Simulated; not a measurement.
# P_Si in Si3N4 (P6_3/m), charge 0, part 2 of 2

One charge state (0) of a substitutional impurity in Si3N4 (P6_3/m), run in a cell of 126 host atoms with 1 Si taken out and 1 P put in.

Plane-wave PAW DFT, PBEsol; relaxation and single points of a defect supercell.

So far: The structure; Relaxation, PBEsol.

**2. Relaxation, PBEsol (continued)**

Level of this step: plane-wave PAW DFT, PBEsol; relaxation of all atoms of a defect supercell; PAW set soft_1.

Relaxation path:

```
step  energy less that of the first step (eV)  largest force component (eV/Å)
   1                                   0.0000                          3.3339
   2                                  -2.9820                          1.8585
   3                                  -4.7561                          0.3717
   4                                  -4.7890                          0.2728
   5                                  -4.8035                          0.2583
   6                                  -4.5788                          2.0240
   7                                  -4.8159                          0.1623
   8                                  -4.8341                          0.4575
   9                                  -4.8512                          0.2506
  10                                  -4.8670                          0.3442
  11                                  -4.7511                          1.5010
  12                                  -4.8846                          0.0742
  13                                  -4.8858                          0.0462
  14                                  -4.8858                          0.0962
  15                                  -4.8862                          0.0210
  16                                  -4.8862                          0.0045
```

Relaxation steps 6, 11 were tried and not accepted.

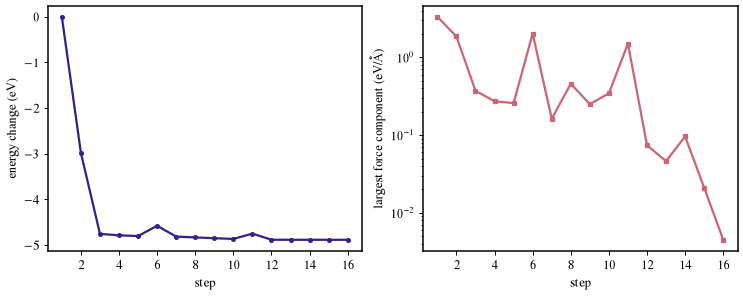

Energy and largest force along the relaxation.

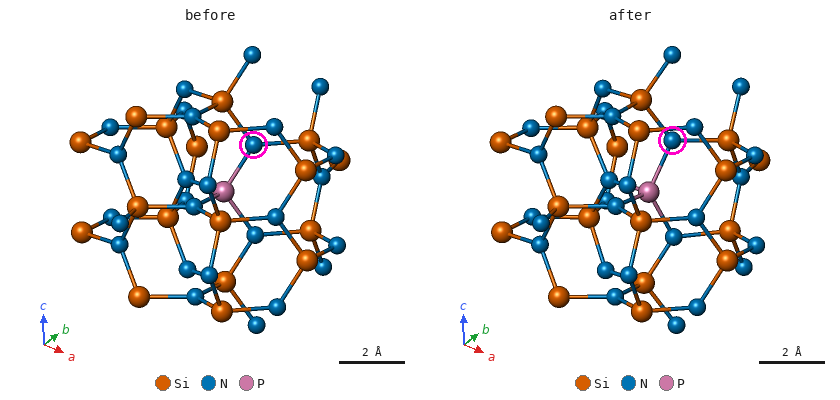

Before and after: the atoms that start within 5 Å of the centre. N113, which moves most, is ringed if it is among them.

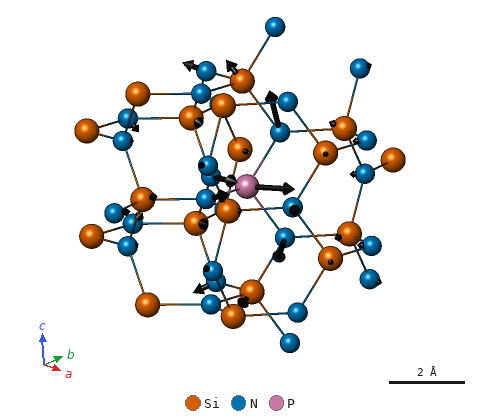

Displacements in the relaxation from the typed sites near the centre, exaggerated, the mean shift taken out; the longest in the cell stands for 0.18 Å.

The atoms that moved most (Å, from the sites as typed, ahead of the random displacement, the mean shift of all atoms taken out):

```
atom      dx      dy      dz  length
N113  -0.137  -0.034   0.105   0.176
 N71  -0.137  -0.034  -0.105   0.176
 P44   0.064   0.146   0.000   0.159
 N67   0.093   0.082   0.000   0.124
 N62  -0.046   0.061   0.000   0.077
Si86  -0.028  -0.037   0.046   0.065
 Si2  -0.027  -0.037  -0.046   0.065
 N25   0.004  -0.059  -0.025   0.064
```

The largest force component ends at 0.0045 eV/Å, within the tolerance of 0.02 eV/Å. The energy fell by 4.89 eV, counted from the randomly displaced start.

Neighbours of P44 at the end:

```
atom  distance (Å)
 N62         1.703
 N67         1.756
 N71         1.756
N113         1.756
Si89         2.924
Si47         2.924
Si56         2.961
 Si2         2.963
Si86         2.963
 N83         3.020
```

**3. Single point**

The relaxed structure is kept and the sampling changed to a 2×2×2 shifted mesh. This run also reports how far each state near the gap is spread, and the spin density at the nuclei.

The sampling is now a 2×2×2 shifted mesh.

Contents of q0_M1.point/input.yaml:

```yaml
crystal:
  checkpoint: "../q0_M1.relax.run"
  host: checkpoint
basis:
  ecutwfc: 420
  xc_grid: 2
hamiltonian:
  xc: pbesol
  pseudopotentials: { kind: paw, paw: { folder: soft_1 }, xc_functional: pbe }
kpoints:
  mp_grid: { grid: [2, 2, 2], shift: [0.5, 0.5, 0.5] }
magnetization:
  spin_polarized: true
  initial_magnetization: 1
  spin_locking: { lock_magnetization: hard }
scf:
  occupations: { method: fermi_dirac, width: 0.01 }
  max_iter: 80
output:
  forces: true
  eigenvalues: true
  charged_corrections:
    epsilon: [4.29, 4.29, 4.37]
    static_epsilon: [8.29, 8.29, 8.25]
    defect_position: [0.352834, 0.473222, 0.583333]
  eigenstates: { localisation: true }
  populations: true
  efg: {}
checkpoint:
  read: "../q0_M1.relax.run"
  write: "../q0_M1.point.run"
  compress: false
  write_wavefunctions: false
  write_every: 100000
```

On the command line:

```bash
> dft run input.yaml --threads 8 --pin off --max-ram 22609MiB --backend cpu --events-out ev --progress --plain --runs-dir out
```

Numbers of over 12 decimals in the logs are rounded to 6 here.

What it wrote:

```text
[...]
crystal.checkpoint: the structure is that of <dir>, a `relax` run, at its step 16: its result, under pbesol at a charge of 0 e; 126 atoms read, 0 with a starting moment; crystal.structure_sha256 for this input is
[...]
Crystal: 126 atoms, lattice volume = 1318.628 Å³
Basis set: ecut = 420 eV, 25805 PW (Γ), exchange–correlation on 180×180×120 points (8 copies of the dense FFT grid, shifted against one another)
Bands: 415, of which v1, the nominal top of the filled ones, is band 289 counted from 1 (288 counted from 0)
Symmetry: 1 space group operations
[...]
k-points: 4 of 8 (time reversal used)
[...]
Starting moments: Σ|m| = 1 μB on 126 of 126 sites; this step starts from the density that it was given
[...]
iter 1 solved again at ethr=1.53e-7 eV; its pass at ethr=3.10e-3 eV (dr2=8.80e-4 eV) is discarded
[...]
SCF iter   5: F=-61078.331610 eV  HF=-61078.331610 eV  |F-HF|=2.10e-9  |Δ(HF+E_count)|=   1.43e-8  Δρ=2.68e-7 (↑2.68e-7 ↓2.43e-7)  dr2=4.06e-9  dr2_m=6.34e-11  M=1.000 μB ∫|m|=1.059 μB  ethr=6.36e-12  ⟨swp⟩=3.8  Hψ=7535  notcnv=0
SCF 1 converged in 5 iterations: F = -61078.331610 eV  dr2 = 4.06e-9
[...]
SCF converged after 5 iterations
Magnetization: 1.0000 μB (289.0000 up, 288.0000 down)
Absolute magnetization: 1.0620 μB (∫|ρ↑−ρ↓|, with the PAW one-centre terms)
[...]
Per-site moments (μB) at R_I (Å): [(0.000112901, 0.716008), (0.012709, 0.700290), (3.046113601383895e-5, 0.714510), [... 123 left out ...]
Free energy (F): -61078.331610 eV
[...]
Internal energy: -61078.331610 eV  (E = F + TS)
E sigma→0 (E₀):  -61078.331610 eV
Fermi energy:    11.761315 (↑ 11.869550, ↓ 10.094976) eV
[...]
--- Forces (eV/Å), atoms counted from 1 ---
  atom   1  Si     0.00157715     0.00039323     0.00035973
  atom   2  Si     0.00137468     0.00133947     0.00170633
  [... 41 atoms left out ...]
  atom  44  P      0.00307959     0.00551545     0.00058090
  [... 4 atoms left out ...]
  atom  49  Si     0.00021238    -0.00038879    -0.00098145
  [... 2 atoms left out ...]
  atom  52  Si     0.00045297     0.00128503     0.00056660
  [... 3 atoms left out ...]
  atom  56  Si    -0.00034542     0.00061987    -0.00090915
  [... 5 atoms left out ...]
  atom  62  N      0.00222909     0.00252699    -0.00005197
  [... 4 atoms left out ...]
  atom  67  N     -0.00392750    -0.00002670     0.00049305
  [... 3 atoms left out ...]
  atom  71  N     -0.00372809    -0.00344629     0.00476687
  [... 14 atoms left out ...]
  atom  86  Si     0.00161566    -0.00041057    -0.00227763
  [... 26 atoms left out ...]
  atom 113  N     -0.00338128    -0.00191292    -0.00831113
  [... 13 atoms left out ...]
  max |Σ_I F_I| component: 3.24e-6 eV/Å
--- PAW observables at the nuclei: V_zz in 10²¹ V/m², potentials from the cell's mean, atoms counted from 1 ---
  [... 2 lines on atoms farther from the defect left out ...]
  atom   2  Si V_zz =    -1.225235   η = 0.8911   by run symmetry: allowed
            electrostatic potential = -1360.165507 V   contact ρ = 12820.772756 e/Å³   contact ρ_s (e/Å³): all electrons +0.654351, valence +0.672545
  [... 82 lines on atoms farther from the defect left out ...]
  atom  44  P  V_zz =    -4.870811   η = 0.3751   by run symmetry: allowed
[...]
atom  49  Si V_zz =    +1.057943   η = 0.5596   by run symmetry: allowed
[...]
atom  52  Si V_zz =    -0.798959   η = 0.8556   by run symmetry: allowed
[...]
atom  56  Si V_zz =    -0.420263   η = 0.7803   by run symmetry: allowed
[...]
atom  62  N  V_zz =    -5.943286   η = 0.6749   by run symmetry: allowed
[...]
atom  67  N  V_zz =    -6.527612   η = 0.5279   by run symmetry: allowed
[...]
atom  71  N  V_zz =    -5.131170   η = 0.5157   by run symmetry: allowed
[...]
atom  86  Si V_zz =    -1.225339   η = 0.8941   by run symmetry: allowed
[...]
atom 113  N  V_zz =    -5.130832   η = 0.5160   by run symmetry: allowed
[...]
--- Band table (eV; the first three rows and the last of 8) ---
[...]
[... further k-points left out ...]
--- Löwdin populations: 126 sites ---
  site symbol       q [e]    m [muB]
     0     Si      2.6457     0.0003
     1     Si      2.6620     0.0458
  [... 41 atoms left out ...]
    43      P      3.6167     0.4435
  [... 4 atoms left out ...]
    48     Si      2.6549     0.0020
  [... 2 atoms left out ...]
    51     Si      2.6620     0.0216
  [... 3 atoms left out ...]
    55     Si      2.6500     0.0026
  [... 5 atoms left out ...]
    61      N      5.8492     0.0050
  [... 4 atoms left out ...]
    66      N      5.8651     0.0081
  [... 3 atoms left out ...]
    70      N      5.8726     0.1319
  [... 14 atoms left out ...]
    85     Si      2.6620     0.0458
  [... 26 atoms left out ...]
   112      N      5.8726     0.1320
  [... 13 atoms left out ...]
  spilling = 0.014269 (of n_electrons = 577.000000)
```

The job ended after 4.7 min (8 threads of Arm Neoverse V2, shared host; peak memory 16 GiB; 32 min of CPU time).

The column dr2 measures how far the density is from self-consistency, as an energy; F and HF (Harris–Foulkes) agree once it is small.

Under PBEsol at a 2×2×2 shifted mesh the largest force component on this structure is 0.01 eV/Å.

States next to the filling edge at the first k-point, on the run's own zero (eigenstates.tsv). The participation number counts the atoms that a state is spread over, of 126; bands count from 0.

```
spin  band  energy (eV)  occupation  participation  largest share on  share
down   282        7.614        1.00           61.8               N40   0.03
down   283        7.633        1.00           60.2               N21   0.03
down   284        7.759        1.00           27.2               N24   0.09
down   285        7.777        1.00           28.6               N64   0.07
down   286        7.848        1.00           79.5               N80   0.02
down   287        7.896        1.00           54.1               N63   0.04
down   288       12.201        0.00            8.8               P44   0.26
down   289       12.490        0.00           40.9               P44   0.10
down   290       12.659        0.00          111.9               P44   0.02
down   291       12.687        0.00          111.9               P44   0.02
down   292       12.851        0.00           93.4               P44   0.04
  up   283        7.625        1.00           64.3               N21   0.03
  up   284        7.753        1.00           26.0               N24   0.09
  up   285        7.776        1.00           28.5              N106   0.07
  up   286        7.843        1.00           79.2               N80   0.02
  up   287        7.893        1.00           52.9               N63   0.04
  up   288       11.323        1.00            5.8               P44   0.34
  up   289       12.417        0.00           34.2               P44   0.10
  up   290       12.640        0.00          110.2               P44   0.02
  up   291       12.672        0.00          109.7              Si52   0.02
  up   292       12.807        0.00           88.9               P44   0.05
  up   293       12.953        0.00           85.6              Si52   0.04
```

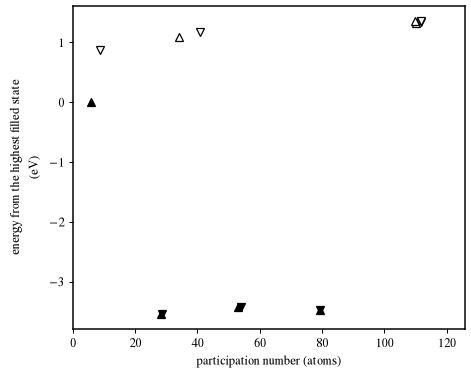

States next to the filling edge at the first k-point: energy against spread. Filled marks are occupied, open marks empty; triangles up and down are the spins.

Under PBEsol at the first k-point of a 2×2×2 shifted mesh, the highest filled state is spin up, spread over 6 of 126 atoms, and the lowest empty one, 0.88 eV above it, is spin down, spread over 9 of 126 atoms.

Löwdin populations of the atoms near the centre, and their excess over far atoms of the same element, which can also hold differences between inequivalent host sites (the log counts sites from 0):

```
atom  distance from the centre (Å)  electrons  excess
 P44                          0.16      3.617       -
 N67                          1.62      5.865  -0.038
 N62                          1.66      5.849  -0.054
 N71                          1.82      5.873  -0.031
N113                          1.82      5.873  -0.031
 Si2                          2.95      2.662   0.017
Si86                          2.96      2.662   0.017
Si52                          2.97      2.662   0.017
```

The largest moments in the atoms' spheres: P44 0.12, N113 0.10, N71 0.10, N29 0.01, Si2 0.01, Si86 0.01 μB.

Contact couplings A = (2/3) μ0 ge μB gN μN ρs / (2S h), for each element's most abundant magnetic isotope:

```
atom  isotope  distance from the centre (Å)  contact spin density (e/Å³)  A (MHz)
 P44      31P                          0.16                         8.99   2413.1
 Si2     29Si                          2.95                        0.654    -86.2
Si86     29Si                          2.96                        0.654    -86.1
N113      14N                          1.82                         1.75     83.7
 N71      14N                          1.82                         1.75     83.7
Si52     29Si                          2.97                        0.485    -63.8
 N62      14N                          1.66                        0.363     17.4
Si47     29Si                          3.04                        0.113    -14.9
Si89     29Si                          3.04                        0.113    -14.9
 N29      14N                          4.46                        0.296     14.2
```

From the caveats of place-levels on the PBEsol run of this state at a 2×2×2 shifted mesh, each cut to its opening words:

- charge 0 (1 μB): flagged: stability check not made

**4. Outcome**

```yaml
charge: 0
total_moment: 1.00 μB, locked in the input
energy_gained_in_the_first_finished_relaxation_of_this_state_as_set_up: 4.89 eV, from the randomly displaced start
largest_displacement_from_the_ideal_sites: 0.18 Å
neighbours_of_p44: N 1.70, N 1.76, N 1.76, N 1.76, Si 2.92, Si 2.92, Si 2.96, Si 2.96, Si 2.96 Å
move_of_p44_off_its_site: 0.16 Å
highest_filled_state_at_the_first_k_point: spin up, spread over 6 of 126 atoms
lowest_empty_state_at_the_first_k_point: 0.88 eV above it, spin down, spread over 9 of 126 atoms
largest_contact_hyperfine_coupling: 2413 MHz (31P, P44)
```

At charge 0 the cell relaxes by 4.89 eV from its start (a figure that depends in part on that start) in its first finished relaxation; after the last one (PBEsol) atoms stand up to 0.18 Å from the ideal sites; at the first k-point the highest filled state is spread over 6 of 126 atoms and the lowest empty one lies 0.88 eV above it. place-levels (PBEsol) holds charge 0 at 1 μB, and puts (+1/0) at 3.79 eV (no change of the lowest state) and (0/−1) at 2.79 eV (no change of the lowest state) above the valence top, with a gap of 4.19 eV. The energy fell by 4.886 eV from the randomly displaced start; against the sites as typed, N113 ends farthest off, by 0.18 Å, once the mean shift is taken out. Limits: the images are only 8.7 Å apart; PBEsol makes the gap too small and tends to spread out bound carriers.

[Logs are printed without paths, hosts, clocks, repeated set-up lines and the standing remarks that a program may print on its own settings, such as how far it seeks lower states.]

[Hosts, paths, dates, database ids (printed as entryN), source tags and the programs' standing remarks are cut or masked in the printed files.]

[A defect's name tells the site on which it was built; relaxed atoms can leave that site.]

[For some hosts the program warned that the k-mesh of the response run may be too coarse for force constants and the static dielectric constant; such warnings are not shown here.]
